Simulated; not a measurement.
## Pt: single-point calculation

Pt (4 atoms in the cell), computed with DFT PBE+D3(BJ), scalar-relativistic, plane waves, PAW, no spin polarisation.

The structure derives from an entry of the Crystallography Open Database. It belongs to a series of runs on one base structure; here: band edges of the strained film's bulk.

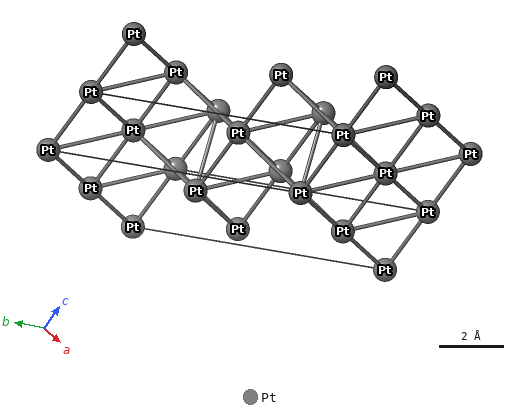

**Figure 1.** The structure as given in the input (ball-and-stick view of the cell of the calculation, repeated 1 × 1 × 2, seen at an oblique angle). An atom can appear more than once, as a periodic image. Near neighbours in the periodic cell (some may lie outside the picture): Pt has 12 Pt at 2.73 to 2.79 Å.

### Input file
```yaml
crystal:
  lattice:
    - [5.4684361847, -6.36e-08, 0.0008084583]
    - [-2.7342181841, 7.8930077786, 0.0008373506]
    - [-1.3669022897, -1.9730319584, 1.3966443255]
  atoms:
    - { symbol: Pt, position: [0.0, 0.0, 0.0] }
    - { symbol: Pt, position: [0.5, 0.0, 0.0] }
    - { symbol: Pt, position: [0.25, 0.5, 0.0] }
    - { symbol: Pt, position: [0.75, 0.5, 0.0] }
basis:
  ecutwfc: 420
kpoints:
  mp_grid: { grid: [7, 5, 24] }
hamiltonian:
  xc: pbe
  dispersion: d3bj
scf:
  occupations: { method: gaussian, width: 0.1 }
output:
  forces: true
  stress: true
  eigenvalues: true
```

Machine: 8 threads of Arm Neoverse V1, 24 GiB of memory available, shared host.

Launched with:
```bash
dft run input.yaml --threads 8 --pin off --max-ram 20480MiB --backend cpu --events-out ev --progress --plain --runs-dir out
```

### The program's output
```
Engine: dft, aarch64-unknown-linux-gnu
Pseudopotentials: kind: paw
Pseudopotential: Pt, paw, valence charge 18, recommended cutoff 420 eV (normal), Pt.paw
Functional definition: PBE
  parameter kappa = 0.804
  parameter beta = 0.06672455060314922
  exchange = pbe_x(kappa = kappa, mu = beta*pi^2/3)
  correlation = pbe_c(beta = beta)
Crystal: 4 atoms, lattice volume = 60.305 Å³
Basis set: ecut = 420 eV, 1177 PW (Γ), exchange–correlation on 80×120×40 points (8 copies of the dense FFT grid, shifted against one another)
Bands: 44, of which v1, the nominal top of the filled ones, is band 36 counted from 1 (35 counted from 0)
Symmetry: 8 space group operations
Space group: P-1 (ITA 2), of the structure as read, at distance tolerance 3.9e-5 Å
k-points: 421 of 840
Non-local potential: Pt, projectors of the file, l = 0: 3, l = 1: 2, l = 2: 2, l = 3: 1
PAW form: soft (Blöchl's): semilocal exchange-correlation on the pseudo side does not see the compensation charge
PAW one-centre angular grid: Pt, 590 points (default); XC on 64 Gauss nodes
Initial density: superposition of atomic densities (neutral atoms: chi_scale 0, normalization atom), corrected by the library's trained network
Initial wavefunctions: pseudopotential atomic-orbital guess
Functional: x = pbe(κ = 0.804, μ = 0.2195149727645171), c = pbe(β = 0.06672455060314922)
SCF iter   1: F=—  HF=-50095.118665 eV  |F-HF|=—  |Δ(HF+E_count)|=         —  Δρ=3.63e-3  dr2=1.26e-3  ethr=1.77e-3  ⟨swp⟩=5.6  Hψ=63803  notcnv=0  defer=300
preconditioner: auto → Kerker (q_TF=auto, 2.810 Å⁻¹)  [metal: Δε(μ)=0.004 eV  Ē_g=9.345 eV  σ=0.100 eV  W_gap=0.02  n_scr=26 (ndim 8)  ℏωp=30.2 eV  f_vac=0.000  D(μ)=7.53/eV (n_scr^D=114)]
SCF iter   2: F=—  HF=-50095.122270 eV  |F-HF|=—  |Δ(HF+E_count)|=   3.60e-3  Δρ=1.99e-3  dr2=3.90e-4  ethr=1.75e-6  ⟨swp⟩=3.0  Hψ=39153  notcnv=0  defer=318
SCF iter   3: F=—  HF=-50095.122992 eV  |F-HF|=—  |Δ(HF+E_count)|=   7.23e-4  Δρ=1.30e-4  dr2=3.47e-6  ethr=5.42e-7  ⟨swp⟩=2.0  Hψ=24888  notcnv=0  defer=318
SCF iter   4: F=—  HF=-50095.122981 eV  |F-HF|=—  |Δ(HF+E_count)|=   1.16e-5  Δρ=4.85e-5  dr2=6.71e-7  ethr=4.82e-9  ⟨swp⟩=2.3  Hψ=27033  notcnv=0  defer=318
iter 5 did not close the SCF: its close was put off for the readings that it lacked (scf_convergence_deferred on its scf_iter line)
SCF iter   5: F=-50095.122981 eV  HF=-50095.122981 eV  |F-HF|=7.64e-10  |Δ(HF+E_count)|=   3.14e-7  Δρ=8.71e-6  dr2=3.71e-8  ethr=9.32e-10  ⟨swp⟩=2.0  Hψ=22700  notcnv=0  defer=318
SCF iter   6: F=-50095.122981 eV  HF=-50095.122981 eV  |F-HF|=1.96e-10  |Δ(HF+E_count)|=   2.42e-9  Δρ=1.89e-6  dr2=1.39e-9  ethr=5.15e-11  ⟨swp⟩=5.8  Hψ=61150  notcnv=0
SCF 1 converged in 6 iterations: F = -50095.122981 eV  dr2 = 1.39e-9
  greatest PAW one-centre occupation: 1.000 electrons in one spin orbital (limit 2), on the Pt atom at site 3 (counted from 0), in its partial waves of l = 0
SCF converged after 6 iterations
Free energy (F): -50095.122981 eV
Harris-Foulkes:  -50095.122981 eV  (|F-HF|=1.96e-10)
Internal energy: -50095.085225 eV  (E = F + TS)
E sigma→0 (E₀):  -50095.104103 eV
Entropy (-TS):   -0.037756 eV (-9.439 meV/atom)
Fermi energy:    23.406322 eV
--- Per-component energies (eV) ---
  E_band       = -512.805768
  E_kinetic    = 2553.711376
  E_local      = -5844.146438  (includes V_loc(G=0)·N_el)
  E_nonlocal   = 799.151686
  E_hartree    = 2172.949945
  E_xc         = -1048.698352
  E_vxc        = -1213.528933  (∫ρ·V_xc dr)
  E_paw        = -37816.049767  (= ΣΔE_a)
  E_vpaw       = -1153.894181  (= ΣTr[D̂ρ^β])
  E_aug_tail   = 0.000794  (compensation charges beyond the density's cutoff)
  E_ewald      = -10908.885493
  E_disp       = -3.118976  (pairwise vdW)
  E_smearing   = -0.037756  (= −TS)
  E_closure    = 0.000000  (closes the sum)
  Σ components = -50095.122981   (vs F -50095.122981, Δ=0.00e0)
--- Forces (eV/Å), atoms counted from 1 ---
  atom   1  Pt     0.00000000     0.00000000     0.00000000
  atom   2  Pt     0.00000000     0.00000000     0.00000000
  atom   3  Pt    -0.00000000     0.00000000    -0.00000000
  atom   4  Pt    -0.00000000     0.00000000     0.00000000
  max |Σ_I F_I| component: 2.86e-27 eV/Å
--- Stress (GPa, compression-positive) ---
        4.112203       0.107973       0.005281
        0.107973       0.705053       0.008310
        0.005280       0.008310       0.002064
  P = ⅓ Tr σ = 1.6064 GPa (16.064 kbar)
--- Band table (eV; the first three rows and the last of 421) ---
  k-point 0: bands = ["-75.0948", "-75.0632", "-75.0545", "-75.0545", "-29.5424", "-29.5161", "-29.5161", "-29.2653", "-29.2653", "-29.2167", "-29.2167", "-29.1639", "-29.1510", "-29.0985", "-29.0900", "-29.0793", "13.1780", "16.0344", "17.1171", "17.1171", "18.2794", "18.2794", "19.3762", "19.5150", "19.5194", "19.7374", "19.7828", "19.9251", "19.9251", "21.2010", "21.2010", "21.7156", "21.8427", "22.8292", "23.3918", "23.4687", "23.6416", "23.6416", "26.5556", "26.5556", "29.1099", "30.8963", "30.8963", "37.4324"]
  k-point 1: bands = ["-75.0934", "-75.0638", "-75.0569", "-75.0520", "-29.5285", "-29.5274", "-29.5086", "-29.2954", "-29.2391", "-29.2369", "-29.1874", "-29.1651", "-29.1524", "-29.1003", "-29.0988", "-29.0955", "13.3609", "16.0875", "16.9872", "17.0483", "17.7640", "18.8168", "19.3623", "19.4293", "19.5942", "19.7889", "19.8211", "19.8473", "20.4761", "20.6033", "21.7364", "21.7607", "21.8803", "21.9486", "23.4300", "23.4780", "23.6351", "23.6394", "25.7899", "27.3235", "29.8341", "30.9022", "31.0823", "35.7442"]
  k-point 2: bands = ["-75.0894", "-75.0657", "-75.0587", "-75.0502", "-29.5388", "-29.5092", "-29.4863", "-29.3087", "-29.2578", "-29.2230", "-29.1685", "-29.1575", "-29.1564", "-29.1505", "-29.1151", "-29.1049", "13.8885", "16.2156", "16.7329", "16.9344", "17.4196", "19.1803", "19.2084", "19.3465", "19.7622", "20.0376", "20.0408", "20.0604", "20.3538", "20.4650", "21.0331", "21.5475", "21.8515", "22.4733", "23.0350", "23.3179", "23.4633", "23.7624", "25.3048", "27.9343", "30.9745", "31.3215", "31.5578", "34.3645"]
  k-point 420: bands = ["-75.0814", "-75.0723", "-75.0598", "-75.0527", "-29.4609", "-29.4427", "-29.3888", "-29.3733", "-29.2859", "-29.2465", "-29.2233", "-29.1670", "-29.1591", "-29.1410", "-29.1294", "-29.1255", "14.8344", "15.8604", "17.2384", "17.3593", "18.2394", "18.7164", "19.0089", "19.0253", "19.6299", "19.8221", "19.9866", "20.2805", "20.3785", "20.4446", "20.4754", "20.8722", "21.6232", "21.7967", "22.1509", "22.4643", "22.7062", "23.1918", "25.7593", "28.8036", "29.6568", "31.5731", "34.9013", "36.2056"]
```

### Results in brief

- outcome: converged
- space group (tolerance 0.01 Å): Immm (71)
- electrons treated: 72
- free energy: −50095.1230 eV
- Fermi energy: 23.406 eV
- gap on the k-point mesh: none (metallic)
- pressure: 1.61 GPa
- largest force (length of the vector): under 0.001 eV/Å
- wall time: 6.8 s (CPU time 52 s)
- peak memory: 0.99 GiB

### Notes

Spin–orbit coupling is left out, which matters for Pt.
